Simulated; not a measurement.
## Run report: Hf3H12O12, single-point calculation

The run: single-point calculation of Hf3H12O12. Method and program: RKS PBE0-D4/def2-TZVP.

The geometry comes from this level: PBE-D4/def2-SVP.

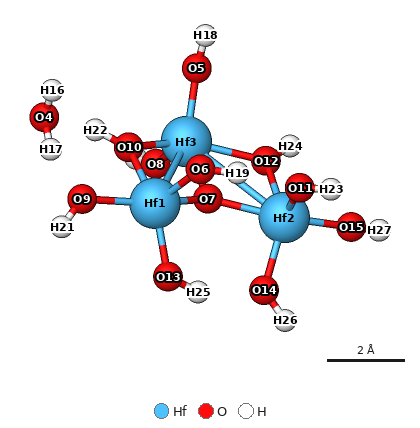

**Figure 1.** The structure as given in the input (ball-and-stick view, seen at a tilt; atoms are numbered from 1 in the order of the input). Sticks mark near contacts.

### Input
```yaml
crystal:
  periodic: [false, false, false]
  atoms:
    - {symbol: Hf, position_ang: [-0.376749, 0.759374, -1.589382]}
    - {symbol: Hf, position_ang: [2.279801, 0.071040, 1.059690]}
    - {symbol: Hf, position_ang: [-1.096754, -0.678605, 1.435060]}
    - {symbol: O, position_ang: [-3.927326, -0.211009, -2.070574]}
    - {symbol: O, position_ang: [-1.588694, -2.561843, 1.495550]}
    - {symbol: O, position_ang: [0.686563, -0.660302, -2.422517]}
    - {symbol: O, position_ang: [0.349210, 0.335852, 0.358989]}
    - {symbol: O, position_ang: [-2.049068, 0.359762, 2.775184]}
    - {symbol: O, position_ang: [-1.894607, 1.263853, -2.879418]}
    - {symbol: O, position_ang: [-1.972861, -0.163110, -0.383756]}
    - {symbol: O, position_ang: [2.838737, -1.020465, -0.512313]}
    - {symbol: O, position_ang: [0.844070, -0.937533, 2.387777]}
    - {symbol: O, position_ang: [0.668047, 2.413533, -1.490837]}
    - {symbol: O, position_ang: [2.628054, 1.993691, 0.621384]}
    - {symbol: O, position_ang: [3.681992, -0.238237, 2.400086]}
    - {symbol: H, position_ang: [-3.839389, -1.017645, -2.611861]}
    - {symbol: H, position_ang: [-3.305383, 0.439816, -2.531241]}
    - {symbol: H, position_ang: [-1.620874, -3.485634, 1.217349]}
    - {symbol: H, position_ang: [1.540636, -0.913065, -1.995420]}
    - {symbol: H, position_ang: [-2.791819, 0.517147, 3.372517]}
    - {symbol: H, position_ang: [-1.987365, 2.093927, -3.376118]}
    - {symbol: H, position_ang: [-2.855834, -0.291293, -0.883501]}
    - {symbol: H, position_ang: [3.720383, -1.350627, -0.751129]}
    - {symbol: H, position_ang: [1.073507, -1.450020, 3.181136]}
    - {symbol: H, position_ang: [1.392813, 2.553555, -0.836008]}
    - {symbol: H, position_ang: [3.413259, 2.530667, 0.816148]}
    - {symbol: H, position_ang: [4.189643, -0.352828, 3.213195]}
basis:
  gaussian: {orbitals: def2-TZVP, fitting: {mean_field: def2-universal-jkfit}, initial_orbitals: start.molden}
hamiltonian: {xc: pbe0, dispersion: d4}
scf: {omitted_lower_state_checks: [starts]}
output: {orbitals: {seedname: orbitals}}
```

Command:
```bash
dft run in.yaml --threads 2 --pin off --events-out ev --progress --plain --max-ram 22528MiB --backend cuda --devices 0, --max-vram 18GiB
```

### What the program printed
```
Functional definition: PBE0
  name "PBE0"
  cite "Adamo & Barone, J. Chem. Phys. 110, 6158 (1999) doi:10.1063/1.478522"
  cite "Perdew, Burke & Ernzerhof, Phys. Rev. Lett. 77, 3865 (1996) doi:10.1103/PhysRevLett.77.3865"
  parent pbe
  parameter a = 0.25
  parameter kappa = 0.804
  parameter beta = 0.06672455060314922
  exchange = (1 - a)*pbe_x(kappa = kappa, mu = beta*pi^2/3) + a*exact_x
  correlation = pbe_c(beta = beta)
these checks for a lower state are left out or cut short: starts
1821 factors; integrals over basis functions are off by at most 8.8e-1 eV
mean field evaluation 1: about -28674.9662 eV, gradient 3.2e2 eV
mean field evaluation 2: about -28687.8603 eV, gradient 1.3e1 eV
mean field evaluation 4: about -28688.3996 eV, gradient 2.2e-3 eV
mean field -28688.39946008 eV, -1054.2792344625 hartree, gradient 7.2e-5 eV, S^2 0.000000; 0 other end points of the search recorded, 0 dependent functions left out
reference -28688.39952122 eV, -1054.2792367093 hartree; 72, 72 occupied and 492, 492 virtual orbitals, 1821 factors
Total energy: -28689.04605299 eV, -1054.3029963134 hartree
Checks for a lower state left out: starts
```

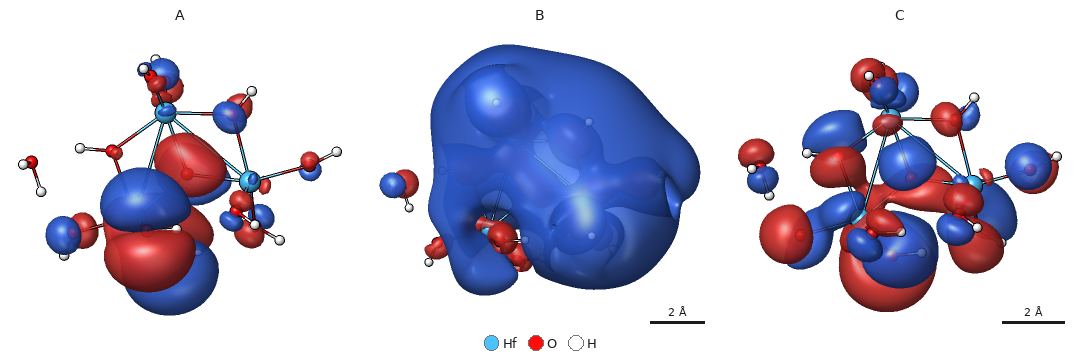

**Figure 2.** Three frontier orbitals at ±0.03 Å⁻³ᐟ² (red and blue are the two phases). C is the HOMO−1 (−8.21 eV). A is the HOMO (−7.85 eV). B is the LUMO (−0.44 eV). Its weight (Hirshfeld) is mainly on Hf2 (25 %) and Hf3 (20 %). The HOMO–LUMO gap is 7.41 eV between the orbital energies.

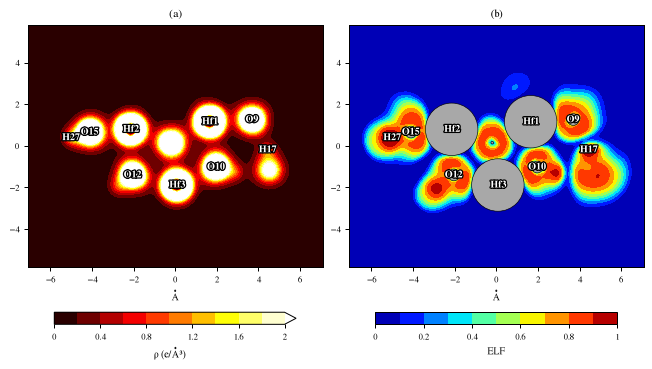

**Figure 3.** (a) total electron density; (b) ELF on the plane of atoms Hf1, Hf3 and Hf2. Grey discs, where drawn, cover atomic cores. Atoms in the plane: Hf, O and H. Hf–Hf (3.43 Å): ρ at the midpoint is about 0.23 e/Å³; the ELF is about 0.10 at the midpoint. Hf–O (1.96 Å): ρ is about 0.79 e/Å³ halfway; the ELF peaks at about 0.80 in the valence shell of O, 0.5 Å from its nucleus, and drops to about 0.15 between the two atoms.

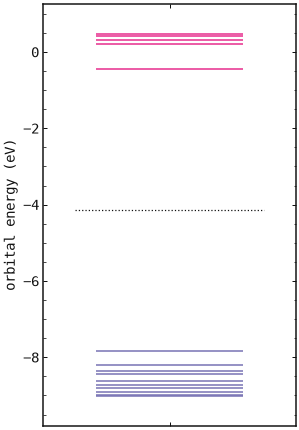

**Figure 4.** Orbital energies near the frontier; the dotted line parts filled from empty levels, and levels within 0.02 eV of each other stand side by side. Highest filled −7.85 eV, lowest empty −0.44 eV, 7.41 eV apart.

### Summary

| quantity | value |
| --- | --- |
| outcome | converged |
| total energy | −28689.0461 eV |
| mean-field energy | −28688.3995 eV |
| dispersion energy | −0.6465 eV |
| SCF solution under orbital rotations | stable |
| HOMO | −7.85 eV |
| LUMO | −0.44 eV |
| hardware | 2 CPU threads and a GPU, shared host |
| wall time | 2.6 s (CPU time 4 s) |
| peak memory | 1 GiB |

Hardware used: one NVIDIA H100 GPU, with 2 threads of AMD EPYC 7R13. The machine and GPU were shared, and the program was a development build.
